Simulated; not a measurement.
# How Na reflects light

Na in the cubic space group Im3̄m; a = 4.282 Å. The program computed the response with LDA, from independent transitions between the bands, on a mesh of 12 × 12 × 12 k-points. The carriers enter as a Drude term with a damping of 0.03 eV, which is set by hand.

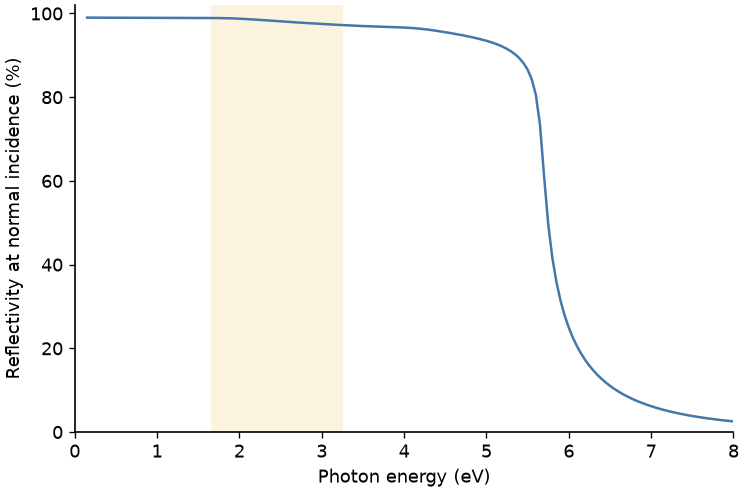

At 0.5 eV the metal reflects 99 % of the light. Within the visible range (shaded) the value runs between 97 and 99 %. Reflectivity falls under one half at 5.8 eV. The carriers alone would have a plasma energy of 5.8 eV; transitions between bands shape the curve as well.

Local fields are left out.

The run (SCF and optical response, LDA, Na, 1 atom, k-mesh 10×10×10, cutoff 420 eV, dense mesh 12×12×12) took 3.5 s on 4 threads of Intel Xeon 6975P-C (Granite Rapids), shared host.
